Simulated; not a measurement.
**HgSe: single-point calculation**

HgSe (2 atoms in the cell), computed with DFT PBE + D4, scalar-relativistic, plane waves, PAW, no spin polarisation.

The structure derives from an entry of the Crystallography Open Database. It belongs to a series of runs on one base structure; here: volume × 0.96. Figures and captions count atoms from 1; the log counts them from 0 in places.

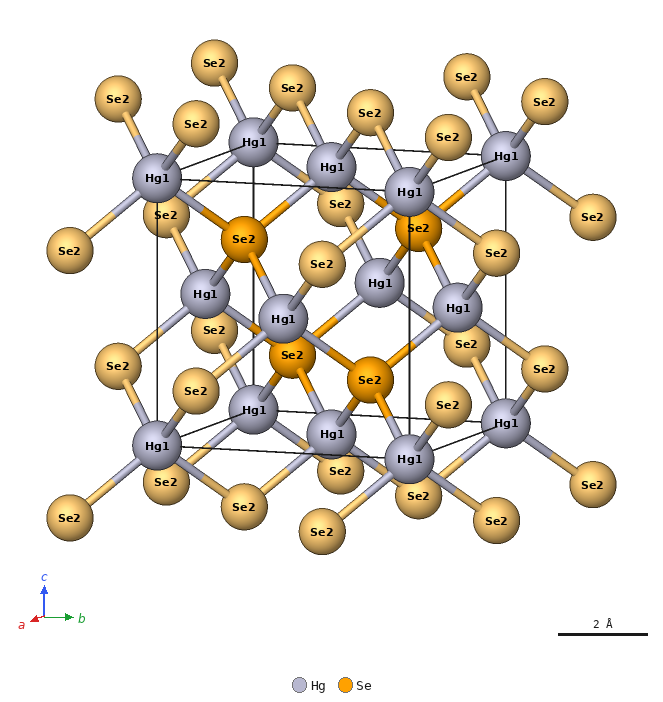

**Figure 1.** The structure as given in the input (ball-and-stick view of the cell 4 times as large as that of the calculation, set on its symmetry axes, seen slightly off an axis; neighbours outside the cell are drawn fainter; atoms are numbered from 1 in the order of the input). An atom can appear more than once, as a periodic image. Near neighbours in the periodic cell (some may lie outside the picture): Hg has 4 Se at 2.64 Å; Se has 4 Hg at 2.64 Å.

**The input**
```yaml
crystal:
  lattice:
    - [0.0, 3.045203257, 3.045203257]
    - [3.045203257, 0.0, 3.045203257]
    - [3.045203257, 3.045203257, 0.0]
  atoms:
    - { symbol: Hg, position: [0.0, 0.0, 0.0] }
    - { symbol: Se, position: [0.75, 0.75, 0.75] }
basis:
  ecutwfc: 420
  ecutrho_ratio: 4
kpoints:
  mp_grid: { grid: [6, 6, 6] }
hamiltonian:
  xc: pbe
  dispersion: d4
scf:
  occupations: { method: gaussian, width: 0.05 }
output:
  forces: true
  stress: true
  eigenvalues: true
```

Launched with:
```bash
dft run input.yaml --threads 4 --pin off --max-ram 8192MiB --backend cpu --events-out ev --progress --plain --runs-dir out
```

**Log**
```
Engine: dft, aarch64-unknown-linux-gnu
Pseudopotentials: kind: paw
Pseudopotential: Hg, paw, valence charge 20, recommended cutoff 420 eV (normal), Hg.paw
Pseudopotential: Se, paw, valence charge 16, recommended cutoff 420 eV (normal), Se.paw
Functional definition: PBE
  parameter kappa = 0.804
  parameter beta = 0.06672455060314922
  exchange = pbe_x(kappa = kappa, mu = beta*pi^2/3)
  correlation = pbe_c(beta = beta)
Crystal: 2 atoms, lattice volume = 56.478 Å³
Basis set: ecut = 420 eV, 1067 PW (Γ), exchange–correlation on 60×60×60 points (8 copies of the dense FFT grid, shifted against one another)
Bands: 22, of which v1, the nominal top of the filled ones, is band 18 counted from 1 (17 counted from 0)
Symmetry: 24 space group operations
Space group: F-43m (ITA 216), of the structure as read, at distance tolerance 3.8e-5 Å
k-points: 16 of 216 (time reversal used)
Non-local potential: Hg, projectors of the file, l = 0: 3, l = 1: 2, l = 2: 2, l = 3: 1
Non-local potential: Se, projectors of the file, l = 0: 2, l = 1: 2, l = 2: 3, l = 3: 1
PAW form: soft (Blöchl's): semilocal exchange-correlation on the pseudo side does not see the compensation charge
PAW one-centre angular grid: Hg, 590 points (default); XC on 64 Gauss nodes
PAW one-centre angular grid: Se, 590 points (default); XC on 64 Gauss nodes
Initial density: superposition of atomic densities (neutral atoms: chi_scale 0, normalization atom), corrected by the library's trained network
Initial wavefunctions: pseudopotential atomic-orbital guess
Functional: x = pbe(κ = 0.804, μ = 0.2195149727645171), c = pbe(β = 0.06672455060314922)
SCF iter   1: F=—  HF=-19283.583303 eV  |F-HF|=—  |Δ(HF+E_count)|=         —  Δρ=1.13e-3  dr2=1.25e-3  ethr=1.77e-3  ⟨swp⟩=6.1  Hψ=1514  notcnv=0
preconditioner: auto → none  [insulator: Δε(μ)=0.817 eV  Ē_g=11.299 eV  σ=0.050 eV  W_gap=0.66  n_scr=14 (ndim 8)  ℏωp=21.0 eV  f_vac=0.197  D(μ)=0.29/eV (n_scr^D=0)  ε∞_Penn≈4.4]
SCF iter   2: F=—  HF=-19283.584079 eV  |F-HF|=—  |Δ(HF+E_count)|=   7.76e-4  Δρ=4.64e-4  dr2=1.24e-4  ethr=3.46e-6  ⟨swp⟩=2.0  Hψ=634  notcnv=0
SCF iter   3: F=—  HF=-19283.584136 eV  |F-HF|=—  |Δ(HF+E_count)|=   5.72e-5  Δρ=2.26e-4  dr2=2.78e-5  ethr=3.45e-7  ⟨swp⟩=2.3  Hψ=588  notcnv=0
SCF iter   4: F=—  HF=-19283.584170 eV  |F-HF|=—  |Δ(HF+E_count)|=   3.41e-5  Δρ=7.24e-5  dr2=2.95e-6  ethr=7.71e-8  ⟨swp⟩=2.0  Hψ=489  notcnv=0
iter 5 did not close the SCF: its close was put off for the readings that it lacked (scf_convergence_deferred on its scf_iter line)
SCF iter   5: F=-19283.584177 eV  HF=-19283.584177 eV  |F-HF|=2.17e-7  |Δ(HF+E_count)|=   6.75e-6  Δρ=1.26e-5  dr2=7.03e-8  ethr=8.20e-9  ⟨swp⟩=2.0  Hψ=497  notcnv=0
SCF iter   6: F=-19283.584177 eV  HF=-19283.584177 eV  |F-HF|=2.07e-8  |Δ(HF+E_count)|=   2.44e-7  Δρ=3.85e-6  dr2=5.61e-9  ethr=1.95e-10  ⟨swp⟩=2.9  Hψ=1345  notcnv=0
SCF 1 converged in 6 iterations: F = -19283.584177 eV  dr2 = 5.61e-9
  greatest PAW one-centre occupation: 1.000 electrons in one spin orbital (limit 2), on the Hg atom at site 0 (counted from 0), in its partial waves of l = 0
```

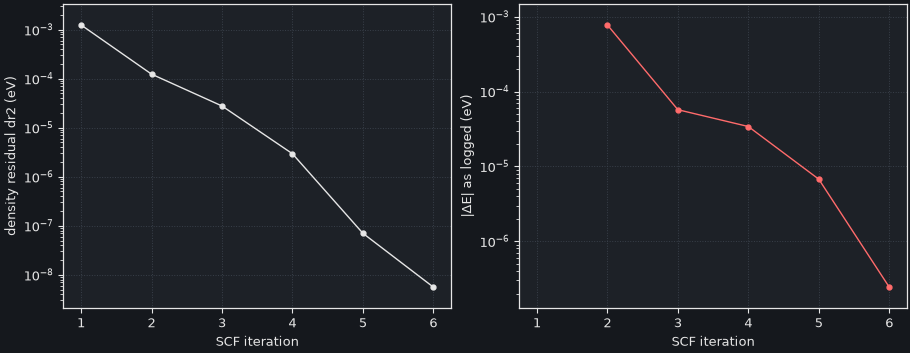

**Figure 2.** Convergence of the self-consistent field: density residual dr2 and size of the energy change against the SCF iteration. The residual falls at every step.

```
SCF converged after 6 iterations
Free energy (F): -19283.584177 eV
Harris-Foulkes:  -19283.584177 eV  (|F-HF|=2.07e-8)
Internal energy: -19283.583820 eV  (E = F + TS)
E sigma→0 (E₀):  -19283.583998 eV
Entropy (-TS):   -0.000357 eV (-0.179 meV/atom)
Fermi energy:    8.815945 eV
--- Per-component energies (eV) ---
  E_band       = -872.173661
  E_kinetic    = 722.293110
  E_local      = -5790.493194  (includes V_loc(G=0)·N_el)
  E_nonlocal   = -522.591244
  E_hartree    = 2650.370723
  E_xc         = -324.531629
  E_vxc        = -360.369457  (∫ρ·V_xc dr)
  E_paw        = -11855.668990  (= ΣΔE_a)
  E_vpaw       = -221.755816  (= ΣTr[D̂ρ^β])
  E_aug_tail   = 0.000347  (compensation charges beyond the density's cutoff)
  E_ewald      = -4162.270174
  E_disp       = -0.692767  (pairwise vdW)
  E_smearing   = -0.000357  (= −TS)
  E_closure    = -0.000000  (closes the sum)
  Σ components = -19283.584177   (vs F -19283.584177, Δ=0.00e0)
--- Forces (eV/Å), atoms counted from 1 ---
  atom   1  Hg    -0.00000000     0.00000000     0.00000000
  atom   2  Se     0.00000000     0.00000000    -0.00000000
  max |Σ_I F_I| component: 3.70e-17 eV/Å
--- Stress (GPa, compression-positive) ---
        2.216898      -0.000000      -0.000000
       -0.000000       2.216898       0.000000
       -0.000000       0.000000       2.216898
  P = ⅓ Tr σ = 2.2169 GPa (22.169 kbar)
--- Band table (eV; the first three rows and the last of 16) ---
  k-point 0: bands = ["-105.6525", "-54.1233", "-54.1233", "-54.1233", "-38.6866", "-38.6866", "-38.6866", "-38.6832", "-38.6832", "-4.6326", "1.6549", "1.6549", "1.6549", "2.3920", "2.3920", "7.8614", "8.8007", "8.8007", "8.8007", "14.3037", "14.3037", "14.3037"]
  k-point 1: bands = ["-105.6525", "-54.1234", "-54.1233", "-54.1233", "-38.6866", "-38.6866", "-38.6866", "-38.6832", "-38.6832", "-4.5191", "1.7059", "1.7059", "1.7135", "2.3895", "2.3895", "6.5061", "8.5365", "8.5365", "9.6236", "13.9140", "14.6531", "14.6531"]
  k-point 2: bands = ["-105.6525", "-54.1236", "-54.1233", "-54.1233", "-38.6867", "-38.6866", "-38.6866", "-38.6832", "-38.6832", "-4.2818", "1.7928", "1.7928", "2.0475", "2.4108", "2.4108", "4.6311", "8.0588", "8.0588", "9.9383", "14.7947", "15.0382", "15.0382"]
  k-point 15: bands = ["-105.6525", "-54.1237", "-54.1235", "-54.1235", "-38.6868", "-38.6866", "-38.6866", "-38.6832", "-38.6832", "-3.9987", "1.9151", "2.0718", "2.2237", "2.4281", "2.9443", "3.5846", "6.1876", "6.4261", "12.1817", "13.0306", "16.0403", "16.5300"]
```

**Key numbers**

```tsv
quantity	value
outcome	converged
space group (tolerance 0.01 Å)	F-43m (216)
electrons treated	36
free energy	−19283.5842 eV
dispersion energy	−0.6928 eV
Fermi energy	8.816 eV
gap on the k-point mesh	none (metallic)
pressure	2.22 GPa
largest force (length of the vector)	under 0.001 eV/Å
hardware	4 threads of Arm Neoverse V1, 24 GiB of memory available, shared host
wall time	0.66 s (CPU time 1.9 s)
peak memory	0.34 GiB
```

**Notes**

Spin–orbit coupling is left out, which matters for Hg.
